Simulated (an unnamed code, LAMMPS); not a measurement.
## Amorphous 82P2O5-18La2O3 (mol %) (73 atoms): a reference run and its variants

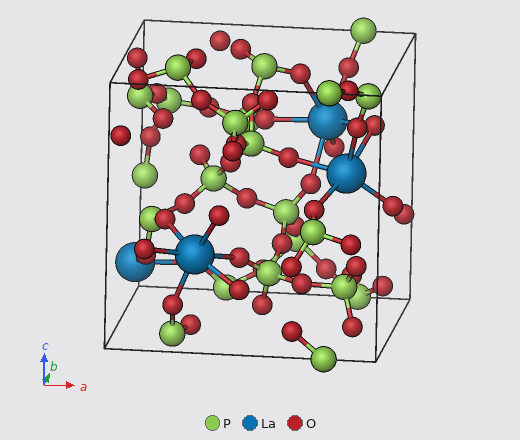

The cell (phosphorus green, lanthanum blue, oxygen red). Bonds to atoms that aren't drawn are left out. Some periodic images of atoms are drawn too.

Density of this cell: 2.88 g/cm³. The cell holds 73 atoms: 18 P, 4 La and 51 O. Cell: a = 10.363 Å, b = 10.363 Å, c = 10.363 Å, α = 90.0°, β = 90.0°, γ = 90.0°. 73 atoms (18 P, 4 Nd, 51 O) placed at random at 3.07 g/cm³, melted at 5000 K for 10 ps at fixed volume with the Morse and Coulomb pair potential with partial charges (Pedone, Malavasi, Menziani, Cormack and Segre, J. Phys. Chem. B 110, 11780 (2006)). Quenched from 5000 K to 300 K at 50 K/ps and fixed volume, held 10 ps at zero pressure, then minimised at fixed cell. Then Nd was replaced by La and the cell scaled by 1.011 (the potential has no terms for the new elements, so the cell is a start for a DFT relaxation).

Geometry: as built.

Reference run: Kohn-Sham DFT, PBE, PAW (set soft_2), plane waves (unnamed code), cutoff 420 eV, Γ point, fermi-dirac smearing of 0.025 eV.

```
r.m.s. force component                           : 1.199 eV/Å
pressure                                         : -1.469 GPa
gap (highest filled to lowest empty level) : 2.084 eV
SCF cycles                                       : 10
time                                             : 7.6 s on 4 threads of Intel Xeon Platinum 8488C (Sapphire Rapids), shared host
```

Q: Estimate how much each variant changes the results, and its time and memory.
- cutoff 600 eV
- functional PBE0
- own harder PAW set (930 eV)
- functional r2SCAN (500 eV)
- functional BLYP
- dispersion D3(BJ)+ATM

Each row is set against the plane-wave reference (Kohn-Sham DFT, PBE, PAW (set soft_2), plane waves; r.m.s. force component 1.20 eV/Å). Energies are set beside the reference only for runs with its functional, potentials and electron count. The program adds a Pulay correction for the finite basis to its stress, so pressure follows the cutoff otherwise than in a code without one. Times are for 4 threads of Intel Xeon Platinum 8488C (Sapphire Rapids), shared host. The reference's time includes ELF and grids, which some other runs skip.

| run | Δ force, r.m.s. (meV/Å) | share of r.m.s. force (%) | Δ energy (meV/atom) | Δ pressure (GPa) | Δ gap (eV) | cycles | time | host memory (GiB) |
| --- | --- | --- | --- | --- | --- | --- | --- | --- |
| reference | - | - | - | - | - | 10 | 7.6 s | 1.4 |
| cutoff 600 eV | 0.97 | 0.0809 | -4.19 | 0.0122 | -2.0e-4 | 11 | 12 s | 2.2 |
| functional PBE0 | 366 | 30.5 | - | -5.37 | 2.75 | 20 | 1.8 min | 3.2 |
| own harder PAW set (930 eV) | 7.20 | 0.601 | - | -0.0351 | 0.0222 | 19 | 33 s | 4.1 |
| functional r2SCAN (500 eV) | 274 | 22.9 | - | -4.65 | 0.638 | 11 | 20 s | 3.1 |
| functional BLYP | 43.4 | 3.62 | - | 1.62 | 0.0189 | 11 | 6.9 s | 1.4 |
| dispersion D3(BJ)+ATM | 7.64 | 0.637 | - | -1.40 | 0 | 10 | 7.6 s | 1.4 |

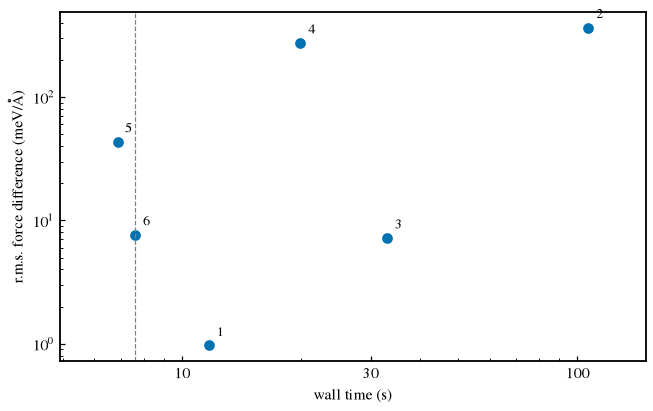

Force difference from the reference against wall time; the dashed line marks the reference's time. Points: 1 cutoff 600 eV; 2 functional PBE0; 3 own harder PAW set (930 eV); 4 functional r2SCAN (500 eV); 5 functional BLYP; 6 dispersion D3(BJ)+ATM.

Among the changes of functional, dispersion, potentials or spin set against this reference, functional PBE0 moves the forces most, by 366 meV/Å r.m.s. (31 %). The setting cutoff 600 eV changes forces by 0.97 meV/Å r.m.s. The gap changes by +2.75 eV with PBE0. 

[Logs are printed without paths, hosts, clocks, repeated set-up lines and the standing remarks that a program may print on its own settings, such as how far it seeks lower states.]

[Hosts, paths, dates, database ids (printed as entryN), source tags and the programs' standing remarks are cut or masked in the printed files.]
